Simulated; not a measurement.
C2H3ClNSi: molecular dynamics

System: C2H3ClNSi, multiplicity 2.
Method: UKS revPBE-d3bj/6-31G*.

The geometry comes from this level: PBE0-D4/def2-TZVP. Figures and captions count atoms from 1; the log counts them from 0 in places.

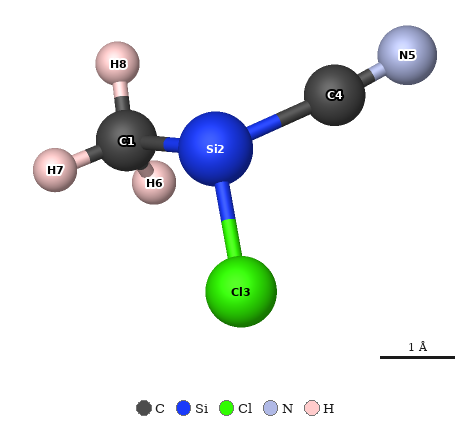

Figure 1. The input geometry (ball-and-stick view, seen at a tilt; atoms are numbered from 1 in the order of the input).

Input file:
```yaml
crystal:
  periodic: [false, false, false]
  atoms:
    - {symbol: C, position_ang: [-0.710879, -0.544763, 0.782566]}
    - {symbol: Si, position_ang: [0.598764, 0.648165, 0.225387]}
    - {symbol: Cl, position_ang: [2.483162, -0.092793, 0.512828]}
    - {symbol: C, position_ang: [0.405716, 0.989336, -1.574442]}
    - {symbol: N, position_ang: [0.241656, 1.298352, -2.674345]}
    - {symbol: H, position_ang: [-0.600566, -1.491503, 0.246789]}
    - {symbol: H, position_ang: [-0.626044, -0.731784, 1.854021]}
    - {symbol: H, position_ang: [-1.699710, -0.132011, 0.571397]}
basis:
  gaussian: {orbitals: "6-31G*"}
magnetization: {spin_polarized: true, initial_magnetization: 1}
hamiltonian: {xc: {name: revPBE}, dispersion: d3bj}
md: {timestep: 1 fs, n_steps: 20, ensemble: nvt_nose_hoover, temperature: 300, initial_velocities: maxwell_boltzmann, seed: 111}
```

Run as:
```bash
dft run in.yaml --threads 4 --pin off --events-out ev --progress --plain --max-ram 10444MiB
```

The program's output:
```
Functional definition: revPBE
  name "revPBE"
  cite "Zhang & Yang, Phys. Rev. Lett. 80, 890 (1998) doi:10.1103/PhysRevLett.80.890"
  cite "Perdew, Burke & Ernzerhof, Phys. Rev. Lett. 77, 3865 (1996) doi:10.1103/PhysRevLett.77.3865"
  parameter kappa = 1.245
  parameter beta = 0.06672455060314922
  exchange = pbe_x(kappa = kappa, mu = beta*pi^2/3)
  correlation = pbe_c(beta = beta)
1063 factors; their error is unknown
mean field evaluation 1: about -23997.4660 eV, gradient 4.5e1 eV
mean field evaluation 2: about -23940.0628 eV, gradient 9.9e1 eV
mean field evaluation 4: about -24007.0935 eV, gradient 5.9e0 eV
mean field evaluation 8: about -24007.3689 eV, gradient 9.5e-2 eV
mean field evaluation 16: about -24007.2982 eV, gradient 4.2e-4 eV
mean field -24007.29818714 eV, -882.2519356460 hartree, gradient 5.3e-5 eV, S^2 0.752194; 0 other end points of the search recorded, 0 dependent functions left out
the calculation of the forces begins
reference -24007.29822279 eV, -882.2519369563 hartree; 27, 26 occupied and 62, 63 virtual orbitals, 1063 factors
md step     0: t =     0.00 fs  T =   300.0 K  F+E_penalty+E_count = -24007.81358348 eV  E_kin = 0.232668 eV  conserved = -24007.58091548 eV  (32 SCF iters)
these checks for a lower state are left out or cut short: starts, cluster_reference, orbital_swaps, neighbouring_geometries, increment
1063 factors; their error is unknown
mean field -24007.26350322 eV, -882.2506610355 hartree, gradient 1.4e-5 eV, S^2 0.752157; 0 other end points of the search recorded, 0 dependent functions left out
[... from here on the field's lines of each further geometry are left out, up to the last ...]
md step     1: t =     1.00 fs  T =   257.0 K  F+E_penalty+E_count = -24007.77808926 eV  E_kin = 0.199313 eV  conserved = -24007.57877682 eV  (35 SCF iters, 3 dispersion substeps)
md step     2: t =     2.00 fs  T =   222.0 K  F+E_penalty+E_count = -24007.74918989 eV  E_kin = 0.172189 eV  conserved = -24007.57700745 eV  (34 SCF iters, 3 dispersion substeps)
md step     3: t =     3.00 fs  T =   225.1 K  F+E_penalty+E_count = -24007.75241398 eV  E_kin = 0.174562 eV  conserved = -24007.57787231 eV  (36 SCF iters, 3 dispersion substeps)
md step     4: t =     4.00 fs  T =   252.5 K  F+E_penalty+E_count = -24007.77573653 eV  E_kin = 0.195837 eV  conserved = -24007.57994399 eV  (36 SCF iters, 3 dispersion substeps)
md step     5: t =     5.00 fs  T =   266.9 K  F+E_penalty+E_count = -24007.78793515 eV  E_kin = 0.207017 eV  conserved = -24007.58099495 eV  (36 SCF iters, 3 dispersion substeps)
md step     6: t =     6.00 fs  T =   246.5 K  F+E_penalty+E_count = -24007.77159829 eV  E_kin = 0.191211 eV  conserved = -24007.58050076 eV  (37 SCF iters, 3 dispersion substeps)
md step     7: t =     7.00 fs  T =   200.3 K  F+E_penalty+E_count = -24007.73395462 eV  E_kin = 0.155335 eV  conserved = -24007.57877245 eV  (36 SCF iters, 3 dispersion substeps)
md step     8: t =     8.00 fs  T =   161.6 K  F+E_penalty+E_count = -24007.70200244 eV  E_kin = 0.125308 eV  conserved = -24007.57688695 eV  (37 SCF iters, 3 dispersion substeps)
md step     9: t =     9.00 fs  T =   163.8 K  F+E_penalty+E_count = -24007.70372832 eV  E_kin = 0.127033 eV  conserved = -24007.57693628 eV  (37 SCF iters, 3 dispersion substeps)
md step    10: t =    10.00 fs  T =   205.3 K  F+E_penalty+E_count = -24007.73804219 eV  E_kin = 0.159246 eV  conserved = -24007.57910449 eV  (36 SCF iters, 3 dispersion substeps)
md step    11: t =    11.00 fs  T =   249.4 K  F+E_penalty+E_count = -24007.77366390 eV  E_kin = 0.193452 eV  conserved = -24007.58061373 eV  (36 SCF iters, 3 dispersion substeps)
md step    12: t =    12.00 fs  T =   268.5 K  F+E_penalty+E_count = -24007.78783861 eV  E_kin = 0.208219 eV  conserved = -24007.58013476 eV  (36 SCF iters, 3 dispersion substeps)
md step    13: t =    13.00 fs  T =   266.6 K  F+E_penalty+E_count = -24007.78563900 eV  E_kin = 0.206790 eV  conserved = -24007.57948752 eV  (36 SCF iters, 3 dispersion substeps)
md step    14: t =    14.00 fs  T =   254.6 K  F+E_penalty+E_count = -24007.77639790 eV  E_kin = 0.197449 eV  conserved = -24007.57971114 eV  (36 SCF iters, 3 dispersion substeps)
md step    15: t =    15.00 fs  T =   232.1 K  F+E_penalty+E_count = -24007.75867907 eV  E_kin = 0.179978 eV  conserved = -24007.57958529 eV  (36 SCF iters, 3 dispersion substeps)
md step    16: t =    16.00 fs  T =   202.5 K  F+E_penalty+E_count = -24007.73485304 eV  E_kin = 0.157085 eV  conserved = -24007.57876841 eV  (36 SCF iters, 3 dispersion substeps)
md step    17: t =    17.00 fs  T =   180.1 K  F+E_penalty+E_count = -24007.71667974 eV  E_kin = 0.139661 eV  conserved = -24007.57813173 eV  (34 SCF iters, 3 dispersion substeps)
md step    18: t =    18.00 fs  T =   177.5 K  F+E_penalty+E_count = -24007.71441207 eV  E_kin = 0.137676 eV  conserved = -24007.57796565 eV  (36 SCF iters, 3 dispersion substeps)
md step    19: t =    19.00 fs  T =   198.3 K  F+E_penalty+E_count = -24007.73094469 eV  E_kin = 0.153829 eV  conserved = -24007.57847931 eV  (36 SCF iters, 3 dispersion substeps)
the calculation of the forces begins
reference -24007.25625096 eV, -882.2503945200 hartree; 27, 26 occupied and 62, 63 virtual orbitals, 1063 factors
1063 factors; their error is unknown
mean field evaluation 192: about -24007.2562 eV, gradient 4.3e-2 eV
mean field -24007.25621480 eV, -882.2503931913 hartree, gradient 1.9e-5 eV, S^2 0.752448; 1 other end points of the search recorded, 0 dependent functions left out
the calculation of the forces begins
reference -24007.25625096 eV, -882.2503945200 hartree; 27, 26 occupied and 62, 63 virtual orbitals, 1063 factors
md step    20: t =    20.00 fs  T =   230.1 K  F+E_penalty+E_count = -24007.75710089 eV  E_kin = 0.178495 eV  conserved = -24007.58013416 eV  (35 SCF iters, 3 dispersion substeps)
```

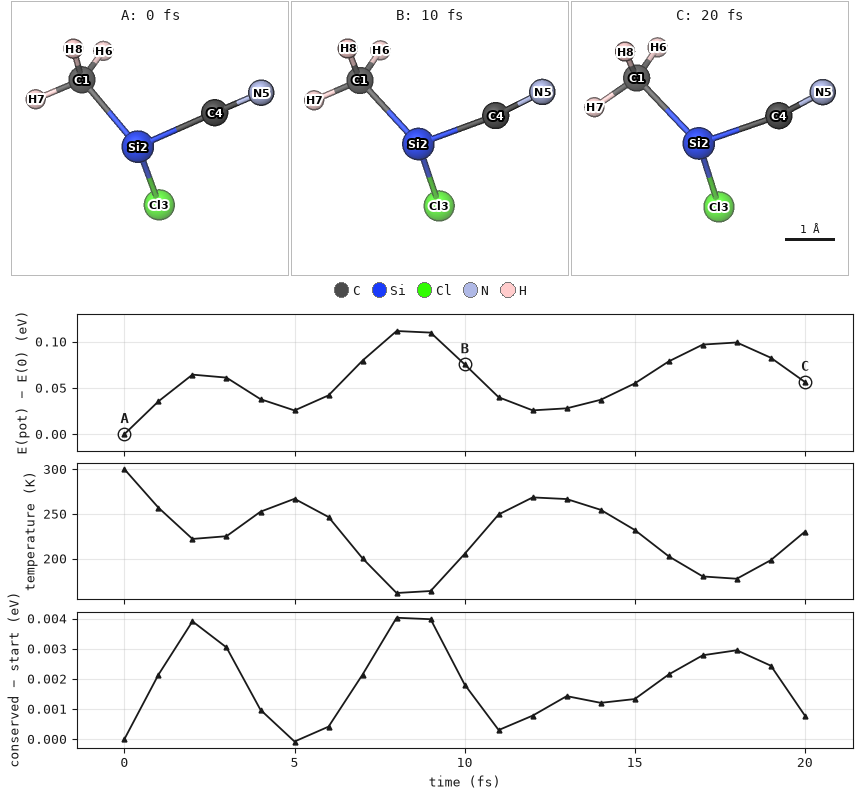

Figure 2. Frames of the molecular dynamics (ball-and-stick, seen at a tilt) above the curves, on which the letters mark them. The trajectory kept here has 21 frames over 20 fs. The temperature starts at 300 K, ranges from 162 to 300 K and averages 224 K over the second half. The potential energy ends 0.056 eV above its first value. The conserved quantity stays within 0.0041 eV. After an unweighted best fit of the last frame on the first, the root-mean-square displacement is 0.10 Å.

```
Total energy: -24007.75713705 eV, -882.2688017442 hartree
Atom 0 at    -0.778744    -0.577490     0.876790 Å, force     1.896935     0.339960     0.200986 eV/Å
Atom 1 at     0.557422     0.621486     0.183025 Å, force     0.572510    -0.013174     0.303620 eV/Å
Atom 2 at     2.523638    -0.093590     0.536261 Å, force    -0.492124     0.074233    -0.023718 eV/Å
Atom 3 at     0.492394     1.015443    -1.623716 Å, force    -0.396754    -0.354960     0.466858 eV/Å
Atom 4 at     0.206453     1.355208    -2.714607 Å, force     0.062799     0.181762    -0.484675 eV/Å
Atom 5 at    -0.712839    -1.526341     0.335911 Å, force    -0.148988    -0.312756     0.080092 eV/Å
Atom 6 at    -0.492530    -0.669930     1.955145 Å, force    -0.384179    -0.219506    -0.512024 eV/Å
Atom 7 at    -1.727573    -0.098814     0.761198 Å, force    -1.110200     0.304441    -0.031140 eV/Å
Dipole moment:    -0.399364    -0.250455     0.610080 e Å
```

Trajectory as extended XYZ (Å, eV, eV/Å), 12 of the 21 frames kept, from step=0 to step=20:
```
8
Properties=species:S:1:pos:R:3:forces:R:3 step=0 time_fs=0.0 energy=-24007.81358 temperature=300.0
C    -0.7109   -0.5448    0.7826   -0.0948  -0.1207   0.0616
Si    0.5988    0.6482    0.2254   -0.1983   0.6211  -0.0367
Cl    2.4832   -0.0928    0.5128    0.6735  -0.2786   0.1282
C     0.4057    0.9893   -1.5744    0.4029  -0.7852   2.7820
N     0.2417    1.2984   -2.6743   -0.4556   0.8544  -3.0689
H    -0.6006   -1.4915    0.2468    0.0113  -0.3307  -0.1660
H    -0.6260   -0.7318    1.8540   -0.0001  -0.0829   0.3630
H    -1.6997   -0.1320    0.5714   -0.3389   0.1226  -0.0632
8
Properties=species:S:1:pos:R:3:forces:R:3 step=2 time_fs=2.0 energy=-24007.74919 temperature=222.0
C    -0.7044   -0.5351    0.7919   -1.5720  -0.2989  -1.0115
Si    0.5904    0.6407    0.2189    0.1613   0.8228  -0.0349
Cl    2.4867   -0.0923    0.5148    0.5012  -0.2346   0.1119
C     0.4184    0.9949   -1.5799    0.4751  -1.0715   3.5748
N     0.2379    1.3015   -2.6713   -0.5937   1.0878  -3.8420
H    -0.6114   -1.5006    0.2630    0.0054   0.0018  -0.1165
H    -0.6344   -0.7490    1.8356    0.1724  -0.1062   1.2478
H    -1.7486   -0.1405    0.5960    0.8503  -0.2012   0.0703
8
Properties=species:S:1:pos:R:3:forces:R:3 step=4 time_fs=4.0 energy=-24007.77574 temperature=252.5
C    -0.7027   -0.5265    0.7985   -1.9607  -1.0738  -0.2787
Si    0.5822    0.6344    0.2124    0.5293   0.9194   0.1638
Cl    2.4908   -0.0921    0.5169    0.3246  -0.1841   0.1016
C     0.4325    0.9971   -1.5744    0.0748  -0.5476   1.4573
N     0.2326    1.3075   -2.6784   -0.2717   0.5646  -1.9060
H    -0.6220   -1.5097    0.2749    0.0168   0.3152  -0.0177
H    -0.6364   -0.7694    1.8602    0.2117   0.1622   0.4405
H    -1.7674   -0.1558    0.6228    1.0751  -0.1558   0.0393
8
Properties=species:S:1:pos:R:3:forces:R:3 step=5 time_fs=5.0 energy=-24007.78794 temperature=266.9
C    -0.7041   -0.5233    0.8012   -1.6968  -1.4838   0.4129
Si    0.5783    0.6317    0.2092    0.6921   0.9218   0.3142
Cl    2.4930   -0.0920    0.5180    0.2379  -0.1579   0.0981
C     0.4397    0.9975   -1.5694   -0.2294  -0.1425  -0.1032
N     0.2296    1.3112   -2.6843   -0.0055   0.1746  -0.4829
H    -0.6271   -1.5103    0.2804    0.0352   0.3524  -0.0022
H    -0.6345   -0.7781    1.8816    0.2037   0.3361  -0.2091
H    -1.7612   -0.1661    0.6370    0.7629  -0.0008  -0.0279
8
Properties=species:S:1:pos:R:3:forces:R:3 step=7 time_fs=7.0 energy=-24007.73395 temperature=200.3
C    -0.7108   -0.5208    0.8081   -0.4679  -1.9363   1.3740
Si    0.5714    0.6272    0.2032    0.9236   0.8547   0.6104
Cl    2.4976   -0.0921    0.5202    0.0747  -0.1082   0.0910
C     0.4534    0.9981   -1.5608   -0.7845   0.5420  -2.7254
N     0.2237    1.3187   -2.6963    0.4864  -0.4777   1.8881
H    -0.6360   -1.5020    0.2911    0.0772   0.1473  -0.0748
H    -0.6248   -0.7846    1.9137    0.1707   0.5130  -0.9544
H    -1.7323   -0.1844    0.6636   -0.4803   0.4652  -0.2088
8
Properties=species:S:1:pos:R:3:forces:R:3 step=9 time_fs=9.0 energy=-24007.70373 temperature=163.8
C    -0.7190   -0.5243    0.8191    0.3190  -1.5709   1.1852
Si    0.5657    0.6239    0.1981    1.0134   0.7579   0.7575
Cl    2.5023   -0.0922    0.5226   -0.0670  -0.0669   0.0780
C     0.4646    1.0004   -1.5607   -1.0586   0.7877  -3.7041
N     0.2192    1.3250   -2.7033    0.7218  -0.7277   2.7898
H    -0.6422   -1.4885    0.2988    0.0775  -0.2359  -0.2132
H    -0.6086   -0.7722    1.9119    0.1469   0.3790  -0.6209
H    -1.7205   -0.1855    0.6826   -1.1530   0.6768  -0.2722
8
Properties=species:S:1:pos:R:3:forces:R:3 step=11 time_fs=11.0 energy=-24007.77366 temperature=249.4
C    -0.7266   -0.5328    0.8337   -0.4838  -0.5388  -0.2792
Si    0.5614    0.6217    0.1939    0.9976   0.6890   0.6829
Cl    2.5069   -0.0925    0.5250   -0.1849  -0.0354   0.0548
C     0.4726    1.0051   -1.5720   -0.9531   0.5126  -2.7693
N     0.2166    1.3294   -2.7029    0.6005  -0.5130   2.0186
H    -0.6455   -1.4835    0.2987   -0.0022  -0.3777  -0.1982
H    -0.5866   -0.7459    1.8886    0.1734   0.0251   0.5769
H    -1.7482   -0.1625    0.6918   -0.1475   0.2382  -0.0864
8
Properties=species:S:1:pos:R:3:forces:R:3 step=13 time_fs=13.0 energy=-24007.78564 temperature=266.6
C    -0.7357   -0.5430    0.8475   -1.1937   0.1092  -1.4244
Si    0.5585    0.6204    0.1907    0.9262   0.6322   0.4623
Cl    2.5113   -0.0927    0.5275   -0.2857  -0.0101   0.0251
C     0.4775    1.0114   -1.5919   -0.4701  -0.2134  -0.2224
N     0.2155    1.3324   -2.6972    0.1183   0.1192  -0.2065
H    -0.6491   -1.4919    0.2916   -0.1249  -0.1393   0.0706
H    -0.5581   -0.7183    1.8859    0.1354  -0.2000   1.1619
H    -1.7816   -0.1305    0.6977    0.8943  -0.2978   0.1334
8
Properties=species:S:1:pos:R:3:forces:R:3 step=15 time_fs=15.0 energy=-24007.75868 temperature=232.1
C    -0.7484   -0.5531    0.8571   -0.6476   0.1160  -0.7749
Si    0.5568    0.6200    0.1881    0.8361   0.5305   0.2557
Cl    2.5153   -0.0930    0.5300   -0.3719   0.0144  -0.0028
C     0.4809    1.0170   -1.6124    0.1581  -1.0496   2.6775
N     0.2148    1.3357   -2.6921   -0.5010   0.8740  -2.7950
H    -0.6573   -1.5056    0.2873   -0.2109   0.1227   0.3575
H    -0.5251   -0.6976    1.9231   -0.1692  -0.1525   0.0718
H    -1.7835   -0.1089    0.7085    0.9064  -0.4555   0.2102
8
Properties=species:S:1:pos:R:3:forces:R:3 step=16 time_fs=16.0 energy=-24007.73485 temperature=202.5
C    -0.7557   -0.5579    0.8608    0.0230   0.0372  -0.2013
Si    0.5565    0.6200    0.1869    0.7885   0.4498   0.2000
Cl    2.5172   -0.0931    0.5313   -0.4081   0.0271  -0.0133
C     0.4827    1.0187   -1.6200    0.3582  -1.3034   3.5432
N     0.2140    1.3382   -2.6921   -0.6968   1.1037  -3.5566
H    -0.6643   -1.5112    0.2897   -0.2256   0.1565   0.4219
H    -0.5102   -0.6896    1.9460   -0.3475  -0.1218  -0.5774
H    -1.7708   -0.1046    0.7168    0.5083  -0.3492   0.1835
8
Properties=species:S:1:pos:R:3:forces:R:3 step=18 time_fs=18.0 energy=-24007.71441 temperature=177.5
C    -0.7696   -0.5677    0.8680    1.5697  -0.0685   0.5302
Si    0.5565    0.6206    0.1848    0.6874   0.2356   0.2023
Cl    2.5207   -0.0934    0.5338   -0.4631   0.0521  -0.0243
C     0.4872    1.0188   -1.6266    0.2451  -1.1604   3.0713
N     0.2110    1.3454   -2.6994   -0.5790   0.9536  -3.0164
H    -0.6847   -1.5184    0.3065   -0.2024  -0.0104   0.3394
H    -0.4916   -0.6771    1.9710   -0.5340  -0.1350  -1.1467
H    -1.7364   -0.1039    0.7380   -0.7236   0.1329   0.0441
8
Properties=species:S:1:pos:R:3:forces:R:3 step=20 time_fs=20.0 energy=-24007.75710 temperature=230.1
C    -0.7787   -0.5775    0.8768    1.8969   0.3400   0.2010
Si    0.5574    0.6215    0.1830    0.5725  -0.0132   0.3036
Cl    2.5236   -0.0936    0.5363   -0.4921   0.0742  -0.0237
C     0.4924    1.0154   -1.6237   -0.3968  -0.3550   0.4669
N     0.2065    1.3552   -2.7146    0.0628   0.1818  -0.4847
H    -0.7128   -1.5263    0.3359   -0.1490  -0.3128   0.0801
H    -0.4925   -0.6699    1.9551   -0.3842  -0.2195  -0.5120
H    -1.7276   -0.0988    0.7612   -1.1102   0.3044  -0.0311
```

Results in brief:

| quantity | value |
| --- | --- |
| outcome | finished |
| mean temperature over the second half | 224 K |
| trajectory | 20 steps, 20 fs |
| ensemble | nvt_nose_hoover |
| temperature in the input | 300 K |
| time step | 1 fs |
| potential energy (last step) | −24007.7571 eV |
| mean-field energy (last step) | −24007.2563 eV |
| dispersion energy (last step) | −0.5009 eV |
| ⟨S²⟩ (last step) | 0.752 |
| SCF solution under orbital rotations (last step) | stable |
| largest force (length of the vector) (last step) | 1.938 eV/Å |
| dipole moment (last step) | 3.70 D |
| hardware | 4 threads of Arm Neoverse V1, 23 GiB of memory available, shared host |
| wall time | 33 s (CPU time 2 min) |
| peak memory | 0.16 GiB |

Notes:

So short a trajectory is not equilibrated.
